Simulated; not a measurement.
# V_Mg (−1) in a 72-atom cell of MgH2 (P4_2/mnm)

Aim: the structure, spin and electronic states of V_Mg in MgH2 (P4_2/mnm) with charge −1. The model is a cell of 72 host atoms with 1 Mg taken out.

Main program and level: unnamed code; plane-wave PAW DFT, PBEsol; relaxation and single points of a defect supercell at fixed charge in a uniform background.

### 1. Starting point

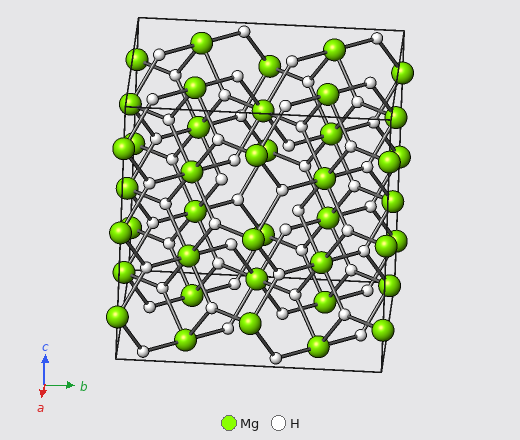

Start, viewed slightly off an axis; magnesium green, hydrogen white. Some periodic images of atoms are drawn too.

The cell holds 71 atoms: 23 Mg and 48 H. Cell: a = 8.954 Å, b = 8.954 Å, c = 9.023 Å, α = 90.0°, β = 90.0°, γ = 90.0°. It derives from MgH2 (space group P4_2/mnm). Nearest the centre at fractional (0.500, 0.500, 0.667): H15 at 1.93 Å, H70 at 1.93 Å, H48 at 1.95 Å, H28 at 1.95 Å, H54 at 1.95 Å, H34 at 1.95 Å, Mg62 at 3.01 Å, Mg56 at 3.01 Å. The cell carries charge −1.

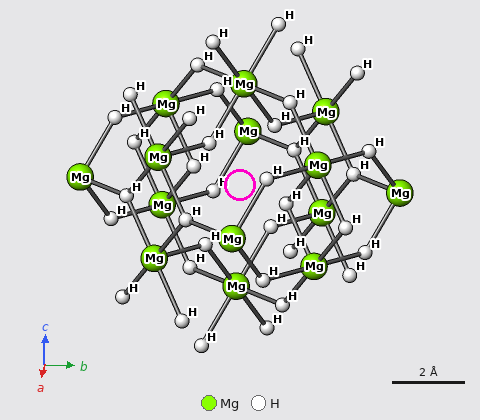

The atoms within 5 Å of the centre. A ring marks the centre wherever it is empty.

The host's dielectric constants go in as inputs: (4.16, 4.16, 4.21) for the electrons alone, (11.89, 11.89, 8.50) with the ions, from a response run on this crystal (DFPT, PBEsol) at that run's own cell.

The cell's shortest repeat is 9.0 Å.

The total moment is held at 1 μB.

### 2. Geometry, PBEsol

Random displacements of about 0.05 Å break the site symmetry at the start, so that the relaxation can reach a distorted minimum if there is one. Forces are taken at one point at (¼, ¼, ¼). The cell holds 1 electron more than the neutral one, with a uniform background that keeps it neutral on the whole. The electron count is odd, so at least one spin is unpaired; this run locks the moment at 1 μB.

Contents of qm1_M1.relax/input.yaml:

```yaml
crystal:
  lattice:
    - [8.95437031, 0.0, 0.0]
    - [0.0, 8.95437031, 0.0]
    - [0.0, 0.0, 9.0232221]
  atoms:
    - { symbol: Mg, position: [0.25, 0.25, 0.16666667] }
    - { symbol: Mg, position: [0.0, 0.0, 0.0] }
    - { symbol: H, position: [0.34777188, 0.34777188, 0.0] }
    - { symbol: H, position: [0.40222812, 0.09777188, 0.16666667] }
    - { symbol: H, position: [0.15222812, 0.15222812, 0.0] }
    - { symbol: H, position: [0.09777188, 0.40222812, 0.16666667] }
    - { symbol: Mg, position: [0.25, 0.25, 0.5] }
    - { symbol: Mg, position: [0.0, 0.0, 0.33333333] }
    - { symbol: H, position: [0.34777188, 0.34777188, 0.33333333] }
    - { symbol: H, position: [0.40222812, 0.09777188, 0.5] }
    - { symbol: H, position: [0.15222812, 0.15222812, 0.33333333] }
    - { symbol: H, position: [0.09777188, 0.40222812, 0.5] }
    - { symbol: Mg, position: [0.25, 0.25, 0.83333333] }
    - { symbol: Mg, position: [0.0, 0.0, 0.66666667] }
    - { symbol: H, position: [0.34777188, 0.34777188, 0.66666667] }
    - { symbol: H, position: [0.40222812, 0.09777188, 0.83333333] }
    - { symbol: H, position: [0.15222812, 0.15222812, 0.66666667] }
    - { symbol: H, position: [0.09777188, 0.40222812, 0.83333333] }
    - { symbol: Mg, position: [0.25, 0.75, 0.16666667] }
    - { symbol: Mg, position: [0.0, 0.5, 0.0] }
    - { symbol: H, position: [0.34777188, 0.84777188, 0.0] }
    - { symbol: H, position: [0.40222812, 0.59777188, 0.16666667] }
    - { symbol: H, position: [0.15222812, 0.65222812, 0.0] }
    - { symbol: H, position: [0.09777188, 0.90222812, 0.16666667] }
    - { symbol: Mg, position: [0.25, 0.75, 0.5] }
    - { symbol: Mg, position: [0.0, 0.5, 0.33333333] }
    - { symbol: H, position: [0.34777188, 0.84777188, 0.33333333] }
    - { symbol: H, position: [0.40222812, 0.59777188, 0.5] }
    - { symbol: H, position: [0.15222812, 0.65222812, 0.33333333] }
    - { symbol: H, position: [0.09777188, 0.90222812, 0.5] }
    - { symbol: Mg, position: [0.25, 0.75, 0.83333333] }
    - { symbol: Mg, position: [0.0, 0.5, 0.66666667] }
    - { symbol: H, position: [0.34777188, 0.84777188, 0.66666667] }
    - { symbol: H, position: [0.40222812, 0.59777188, 0.83333333] }
    - { symbol: H, position: [0.15222812, 0.65222812, 0.66666667] }
    - { symbol: H, position: [0.09777188, 0.90222812, 0.83333333] }
    - { symbol: Mg, position: [0.75, 0.25, 0.16666667] }
    - { symbol: Mg, position: [0.5, 0.0, 0.0] }
    - { symbol: H, position: [0.84777188, 0.34777188, 0.0] }
    - { symbol: H, position: [0.90222812, 0.09777188, 0.16666667] }
    - { symbol: H, position: [0.65222812, 0.15222812, 0.0] }
    - { symbol: H, position: [0.59777188, 0.40222812, 0.16666667] }
    - { symbol: Mg, position: [0.75, 0.25, 0.5] }
    - { symbol: Mg, position: [0.5, 0.0, 0.33333333] }
    - { symbol: H, position: [0.84777188, 0.34777188, 0.33333333] }
    - { symbol: H, position: [0.90222812, 0.09777188, 0.5] }
    - { symbol: H, position: [0.65222812, 0.15222812, 0.33333333] }
    - { symbol: H, position: [0.59777188, 0.40222812, 0.5] }
    - { symbol: Mg, position: [0.75, 0.25, 0.83333333] }
    - { symbol: Mg, position: [0.5, 0.0, 0.66666667] }
    - { symbol: H, position: [0.84777188, 0.34777188, 0.66666667] }
    - { symbol: H, position: [0.90222812, 0.09777188, 0.83333333] }
    - { symbol: H, position: [0.65222812, 0.15222812, 0.66666667] }
    - { symbol: H, position: [0.59777188, 0.40222812, 0.83333333] }
    - { symbol: Mg, position: [0.75, 0.75, 0.16666667] }
    - { symbol: Mg, position: [0.5, 0.5, 0.0] }
    - { symbol: H, position: [0.84777188, 0.84777188, 0.0] }
    - { symbol: H, position: [0.90222812, 0.59777188, 0.16666667] }
    - { symbol: H, position: [0.65222812, 0.65222812, 0.0] }
    - { symbol: H, position: [0.59777188, 0.90222812, 0.16666667] }
    - { symbol: Mg, position: [0.75, 0.75, 0.5] }
    - { symbol: Mg, position: [0.5, 0.5, 0.33333333] }
    - { symbol: H, position: [0.84777188, 0.84777188, 0.33333333] }
    - { symbol: H, position: [0.90222812, 0.59777188, 0.5] }
    - { symbol: H, position: [0.65222812, 0.65222812, 0.33333333] }
    - { symbol: H, position: [0.59777188, 0.90222812, 0.5] }
    - { symbol: Mg, position: [0.75, 0.75, 0.83333333] }
    - { symbol: H, position: [0.84777188, 0.84777188, 0.66666667] }
    - { symbol: H, position: [0.90222812, 0.59777188, 0.83333333] }
    - { symbol: H, position: [0.65222812, 0.65222812, 0.66666667] }
    - { symbol: H, position: [0.59777188, 0.90222812, 0.83333333] }
  host:
    repeats: [2, 2, 3]
    atoms:
      - { symbol: Mg, position: [0.5, 0.5, 0.5] }
      - { symbol: Mg, position: [0.0, 0.0, 0.0] }
      - { symbol: H, position: [0.69554375, 0.69554375, 0.0] }
      - { symbol: H, position: [0.80445625, 0.19554375, 0.5] }
      - { symbol: H, position: [0.30445625, 0.30445625, 0.0] }
      - { symbol: H, position: [0.19554375, 0.80445625, 0.5] }
total_charge: -1
basis:
  ecutwfc: 420
  xc_grid: 2
hamiltonian:
  xc: pbesol
kpoints:
  mp_grid: { grid: [1, 1, 1], shift: [0.25, 0.25, 0.25] }
magnetization:
  spin_polarized: true
  initial_magnetization: 1
  spin_locking: { lock_magnetization: hard }
scf:
  occupations: { method: fixed }
  max_iter: 80
output:
  forces: true
  charged_corrections:
    epsilon: [4.16, 4.16, 4.21]
    static_epsilon: [11.89, 11.89, 8.5]
    defect_position: [0.5, 0.5, 0.666667]
relax:
  f_tol: 0.02
  max_steps: 80
  random_displacement: { amplitude: 0.05, seed: 433 }
checkpoint:
  write: "../qm1_M1.relax.run"
  compress: false
  write_wavefunctions: true
  write_every: 100000
```

The run is started by

```sh
dft run input.yaml --threads 4 --pin off --max-ram 7536MiB --backend cpu --events-out ev --progress --plain --runs-dir out
```

Numbers of over 12 decimals in the logs are rounded to 6 here.

Log:

```text
[... repeated set-up lines and file paths are left out, and long positions are rounded to six places ...]
Engine: dft, aarch64-unknown-linux-gnu
Pseudopotentials: kind: paw
Pseudopotential: Mg, paw, valence charge 10, recommended cutoff 420 eV (normal), Mg.paw
Pseudopotential: H, paw, valence charge 1, recommended cutoff 420 eV (normal), H.paw
Functional definition: PBEsol
  exchange = pbesol_x
  correlation = pbesol_c
Crystal: 71 atoms, lattice volume = 723.489 Å³
Basis set: ecut = 420 eV, 14111 PW (Γ), exchange–correlation on 120×120×128 points (8 copies of the dense FFT grid, shifted against one another)
Bands: 211, of which v1, the nominal top of the filled ones, is band 140 counted from 1 (139 counted from 0)
Symmetry: 1 space group operations
k-points: 1
Non-local potential: Mg, projectors of the file, l = 0: 3, l = 1: 2, l = 2: 1
Non-local potential: H, projectors of the file, l = 0: 2, l = 1: 1
PAW form: soft (Blöchl's): semilocal exchange-correlation on the pseudo side does not see the compensation charge
PAW frozen core: Mg, regenerated for the run's functional, and the local potential with it (the file was generated under x = pbe(κ = 0.804, μ = 0.219515), c = pbe(β = 0.066725))
PAW one-centre angular grid: Mg, 110 points (default); XC on 64 Gauss nodes
PAW one-centre angular grid: H, 110 points (default); XC on 64 Gauss nodes
Initial density: superposition of atomic densities (chi_scale 0.1, normalization cell, long waves kept (reshape's long-wave potential 0.03 eV rms))
Starting moments: Σ|m| = 1 μB on 71 of 71 sites
Initial wavefunctions: pseudopotential atomic-orbital guess
Functional: x = pbesol(κ = 0.804, μ = 0.123457), c = pbesol(β = 0.046)
SCF iter   1: F=—  HF=-44748.797558 eV  |F-HF|=—  |Δ(HF+E_count)|=         —  Δρ=4.12e-2 (↑4.12e-2 ↓3.96e-2)  dr2=4.25e1  dr2_m=8.21e-2  M=1.000 μB ∫|m|=1.026 μB  β_m=0.30  ethr=3.10e-3  ⟨swp⟩=5.0  Hψ=1162  notcnv=0  defer=136
preconditioner: auto → Resta (q_TF=auto, 2.328 Å⁻¹)  ε∞=2.5  [insulator: Δε(μ)=0.266 eV  Ē_g=11.156 eV  n_scr=170 (ndim 8)  ℏωp=13.5 eV  f_vac=0.000  ε∞_Penn≈2.5]
spin=Collinear: Resta preconditioning applied to the charge; magnetization (m = ρ↑ − ρ↓) channel mixes plain (no charge-response kernel on spin).
SCF iter   2: F=—  HF=-44739.879865 eV  |F-HF|=—  |Δ(HF+E_count)|=    8.92e0  Δρ=2.74e-2 (↑2.74e-2 ↓2.63e-2)  dr2=1.98e1  dr2_m=3.72e-2  M=1.000 μB ∫|m|=1.043 μB  β_m=0.61  ethr=3.10e-3  ⟨swp⟩=3.0  Hψ=608  notcnv=0  defer=135
SCF iter   3: F=—  HF=-44732.409774 eV  |F-HF|=—  |Δ(HF+E_count)|=    7.47e0  Δρ=6.65e-3 (↑2.73e-3 ↓6.65e-3)  dr2=9.37e-1  dr2_m=5.22e-2  M=1.000 μB ∫|m|=1.065 μB  β_m=0.59  ethr=3.10e-3  ⟨swp⟩=3.5  Hψ=467  notcnv=0  defer=137
SCF iter   4: F=—  HF=-44732.364365 eV  |F-HF|=—  |Δ(HF+E_count)|=   4.54e-2  Δρ=3.67e-3 (↑1.75e-3 ↓3.67e-3)  dr2=2.74e-1  dr2_m=1.50e-2  M=1.000 μB ∫|m|=1.049 μB  β_m=0.57  ethr=3.36e-4  ⟨swp⟩=2.0  Hψ=448  notcnv=0  defer=138
SCF iter   5: F=—  HF=-44732.361649 eV  |F-HF|=—  |Δ(HF+E_count)|=   2.72e-3  Δρ=2.22e-3 (↑8.70e-4 ↓2.22e-3)  dr2=1.08e-1  dr2_m=5.82e-3  M=1.000 μB ∫|m|=1.048 μB  β_m=0.51  ethr=9.81e-5  ⟨swp⟩=2.0  Hψ=317  notcnv=0  defer=139
SCF iter   6: F=—  HF=-44732.353952 eV  |F-HF|=—  |Δ(HF+E_count)|=   7.70e-3  Δρ=1.23e-3 (↑5.01e-4 ↓1.23e-3)  dr2=2.57e-2  dr2_m=2.03e-3  M=1.000 μB ∫|m|=1.051 μB  β_m=0.62  ethr=3.85e-5  ⟨swp⟩=2.0  Hψ=304  notcnv=0  defer=139
SCF iter   7: F=—  HF=-44732.355078 eV  |F-HF|=—  |Δ(HF+E_count)|=   1.13e-3  Δρ=1.74e-3 (↑2.62e-4 ↓1.74e-3)  dr2=5.61e-2  dr2_m=4.56e-3  M=1.000 μB ∫|m|=1.052 μB  β_m=0.47  ethr=9.20e-6  ⟨swp⟩=3.0  Hψ=362  notcnv=0  defer=139
SCF iter   8: F=—  HF=-44732.352941 eV  |F-HF|=—  |Δ(HF+E_count)|=   2.14e-3  Δρ=4.75e-4 (↑1.63e-4 ↓4.75e-4)  dr2=4.64e-3  dr2_m=3.40e-4  M=1.000 μB ∫|m|=1.052 μB  β_m=0.45  ethr=9.20e-6  ⟨swp⟩=2.0  Hψ=368  notcnv=0  defer=139
SCF iter   9: F=—  HF=-44732.352928 eV  |F-HF|=—  |Δ(HF+E_count)|=   1.30e-5  Δρ=4.17e-4 (↑9.25e-5 ↓4.17e-4)  dr2=3.11e-3  dr2_m=3.10e-4  M=1.000 μB ∫|m|=1.053 μB  β_m=0.61  ethr=1.66e-6  ⟨swp⟩=1.5  Hψ=360  notcnv=0  defer=135
SCF iter  10: F=—  HF=-44732.352917 eV  |F-HF|=—  |Δ(HF+E_count)|=   1.16e-5  Δρ=2.16e-4 (↑4.71e-5 ↓2.16e-4)  dr2=8.51e-4  dr2_m=8.25e-5  M=1.000 μB ∫|m|=1.053 μB  β_m=0.57  ethr=1.11e-6  ⟨swp⟩=1.5  Hψ=292  notcnv=0  defer=135
SCF iter  11: F=—  HF=-44732.352928 eV  |F-HF|=—  |Δ(HF+E_count)|=   1.14e-5  Δρ=2.45e-4 (↑3.39e-5 ↓2.45e-4)  dr2=1.11e-3  dr2_m=1.01e-4  M=1.000 μB ∫|m|=1.053 μB  β_m=0.78  ethr=3.05e-7  ⟨swp⟩=1.5  Hψ=289  notcnv=0  defer=135
SCF iter  12: F=—  HF=-44732.352915 eV  |F-HF|=—  |Δ(HF+E_count)|=   1.30e-5  Δρ=1.30e-4 (↑1.23e-5 ↓1.30e-4)  dr2=3.14e-4  dr2_m=2.82e-5  M=1.000 μB ∫|m|=1.053 μB  β_m=0.81  ethr=3.05e-7  ⟨swp⟩=1.5  Hψ=289  notcnv=0  defer=135
SCF iter  13: F=—  HF=-44732.352909 eV  |F-HF|=—  |Δ(HF+E_count)|=   6.45e-6  Δρ=1.30e-5 (↑2.65e-6 ↓1.30e-5)  dr2=3.26e-6  dr2_m=3.00e-7  M=1.000 μB ∫|m|=1.054 μB  β_m=0.74  ethr=3.58e-9  ⟨swp⟩=3.0  Hψ=966  notcnv=0
SCF iter  14: F=—  HF=-44732.352909 eV  |F-HF|=—  |Δ(HF+E_count)|=   6.60e-8  Δρ=5.44e-6 (↑6.95e-7 ↓5.44e-6)  dr2=5.63e-7  dr2_m=5.08e-8  M=1.000 μB ∫|m|=1.054 μB  β_m=0.78  ethr=1.17e-9  ⟨swp⟩=2.5  Hψ=686  notcnv=0
[...]
relax step   2: F+E_penalty+E_count = -44732.91281922 eV  Δ(F+E_penalty+E_count) = -5.599e-1 eV  max|allowed force component| = 3.322e-1 eV/Å  Δτ_max = 0.1941 Å  (7 SCF iters, dr2 threshold 3.30e-5 eV, accepted)
relax step   3: F+E_penalty+E_count = -44733.01808949 eV  Δ(F+E_penalty+E_count) = -1.053e-1 eV  max|allowed force component| = 1.644e-1 eV/Å  Δτ_max = 0.1121 Å  (9 SCF iters, dr2 threshold 6.90e-6 eV, accepted)
relax step   4: F+E_penalty+E_count = -44733.02834311 eV  Δ(F+E_penalty+E_count) = -1.025e-2 eV  max|allowed force component| = 6.706e-2 eV/Å  Δτ_max = 0.0571 Å  (7 SCF iters, dr2 threshold 5.64e-6 eV, accepted)
relax step   5: F+E_penalty+E_count = -44733.02334813 eV  Δ(F+E_penalty+E_count) = +4.995e-3 eV  max|allowed force component| = 7.634e-2 eV/Å  Δτ_max = 0.2000 Å  (9 SCF iters, dr2 threshold 7.48e-7 eV, rejected (line search))
[...]
relax step   6: F+E_penalty+E_count = -44733.03836071 eV  Δ(F+E_penalty+E_count) = -1.002e-2 eV  max|allowed force component| = 1.402e-2 eV/Å  Δτ_max = 0.0634 Å  (9 SCF iters, accepted)
NSCF: frozen V_eff on 1 k-points
the band table was solved once a step of the walk had ended and its energy, with any forces and stress, was formed, with the checks that follow a solve (2107 applications of the Hamiltonian). They found nothing against the state; [...]
SCF converged after 9 iterations
Stability checked in part: among states of this total moment the steps that led to this state did not find it unstable. No probe was made; neither looks for a lower state of another moment (fixed_total_moment; see scf.lower_state_search)
Magnetization: 1.0000 μB (140.0000 up, 139.0000 down)
Absolute magnetization: 1.0545 μB (∫|ρ↑−ρ↓|, with the PAW one-centre terms)
Spin contamination: 0.0023 ħ² per cell (⟨S²⟩ above its minimum at these occupations)
Per-site moments (μB) at R_I (Å): [(0.00041722, 0.792064), (0.0004133, 0.798694), (0.00564272, 0.792064), [... 68 left out ...]
Free energy (F): -44733.038361 eV
Harris-Foulkes:  -44733.038361 eV  (|F-HF|=5.68e-10)
Internal energy: -44733.038361 eV  (E = F + TS)
E sigma→0 (E₀):  -44733.038361 eV
Fermi energy:    1.846040 (↑ 1.840735, ↓ 1.846040) eV
--- Per-component energies (eV) ---
  E_band       = -8663.912814
  E_kinetic    = 2407.914906
  E_local      = -40221.325835  (includes V_loc(G=0)·N_el)
  E_nonlocal   = 2271.038323
  E_hartree    = 14467.642731
  E_xc         = -1095.988172
  E_vxc        = -1424.529801  (∫ρ·V_xc dr)
  E_paw        = -6484.617239  (= ΣΔE_a)
  E_vpaw       = -632.235795  (= ΣTr[D̂ρ^β])
  E_aug_tail   = -0.059976  (compensation charges beyond the density's cutoff)
  E_ewald      = -16078.996930
  E_core_change = 1.353832  (= ΣΔE_core)
  E_smearing   = -0.000000  (= −TS)
  E_closure    = 0.000000  (closes the sum)
  E_deformation_potential = -9.803926  (in the stress; not in F)
  Σ components = -44733.038361   (vs F -44733.038361, Δ=0.00e0)
--- Forces (eV/Å), atoms counted from 1 ---
  atom   1  Mg    -0.00966609    -0.00766412     0.00114181
  atom   2  Mg     0.00213266    -0.00439129    -0.00351930
  [... 12 atoms left out ...]
  atom  15  H      0.00000954     0.00183565     0.00118170
  [... 12 atoms left out ...]
  atom  28  H     -0.00560000     0.00575933     0.01147032
  [... 5 atoms left out ...]
  atom  34  H     -0.01401616     0.00531349    -0.00292055
  atom  35  H     -0.00215482    -0.00313162    -0.00637221
  [... 12 atoms left out ...]
  atom  48  H      0.00991173    -0.00725135     0.00176522
  [... 4 atoms left out ...]
  atom  53  H     -0.00150642    -0.00184861    -0.00030330
  atom  54  H     -0.00102245     0.00043112    -0.00450329
  [... 1 atom left out ...]
  atom  56  Mg     0.00709911    -0.00051539     0.01021226
  [... 5 atoms left out ...]
  atom  62  Mg    -0.00164853    -0.00315257    -0.01383855
  [... 7 atoms left out ...]
  atom  70  H      0.00157128     0.00162408     0.00074010
  [... 1 atom left out ...]
  max |Σ_I F_I| component: 1.80e-5 eV/Å
--- Charged-cell corrections in eV (Makov–Payne, q = -1.000 e, ε = [11.890, 11.890, 8.500]) ---
  F (periodic)     = -44733.038361  (uncorrected; the corrections below are reported, never added to it)
  E_corr1          = +0.211756  (monopole, q²α_M/2ε̄L, of the cell on which ε is isotropic)
  F Makov-Payne    = -44732.826605  (F + E_corr1; no measured alignment; for a localised charge, not one spread in a band: unchecked)
  no potential alignment in this run, which stands beside a crystal: run the host's input off dft write-host-input, and read the two finished runs by dft place-levels (neither reads a slab, a wire or a sheet, whose cell leaves a vacuum)
--- Band table (eV) ---
  k-point 0 ↑: bands = ["-71.7317", "-71.7276", "-71.7065", "-71.7035", [... 203 left out ...] "12.6137", "12.6803", "12.8596", "12.9010"]
  k-point 0 ↓: bands = ["-71.7316", "-71.7274", "-71.7061", "-71.7031", [... 203 left out ...] "12.6240", "12.7015", "12.8908", "12.9273"]
--- Relaxed structure (6 steps of the walk, 5 accepted, 0 SCFs on fresh bases) ---
  F+E_penalty+E_count = -44733.03836071 eV   max|allowed force component| = 1.402e-2 eV/Å
  atoms:
    - { symbol: Mg, position: [0.249972, 0.247839, 0.167296] }
    - { symbol: Mg, position: [-0.001845, 0.000899, 0.000203] }
    [... 12 atoms left out ...]
    - { symbol: H, position: [0.369597, 0.342083, 0.667415] }
    [... 12 atoms left out ...]
    - { symbol: H, position: [0.394016, 0.604494, 0.487663] }
    [... 5 atoms left out ...]
    - { symbol: H, position: [0.396211, 0.605519, 0.845326] }
    - { symbol: H, position: [0.143284, 0.660435, 0.667409] }
    [... 12 atoms left out ...]
    - { symbol: H, position: [0.596381, 0.395298, 0.497040] }
    [... 4 atoms left out ...]
    - { symbol: H, position: [0.656863, 0.144582, 0.667201] }
    - { symbol: H, position: [0.597585, 0.394554, 0.840373] }
    [... 1 atom left out ...]
    - { symbol: Mg, position: [0.496905, 0.502382, -0.008352] }
    [... 5 atoms left out ...]
    - { symbol: Mg, position: [0.497032, 0.502569, 0.342844] }
    [... 7 atoms left out ...]
    - { symbol: H, position: [0.658174, 0.633156, 0.666780] }
    [... 1 atom left out ...]
```

Wall time 78 s (4 threads of Arm Neoverse V1, shared host); peak memory 1.8 GiB; 5.1 min of CPU time.

[end of part 1 of 2]

[Logs are printed without paths, hosts, clocks, repeated set-up lines and the standing remarks that a program may print on its own settings, such as how far it seeks lower states.]

[Hosts, paths, dates, database ids (printed as entryN), source tags and the programs' standing remarks are cut or masked in the printed files.]

[A defect's name tells the site on which it was built; relaxed atoms can leave that site.]

[For some hosts the program warned that the k-mesh of the response run may be too coarse for force constants and the static dielectric constant; such warnings are not shown here.]
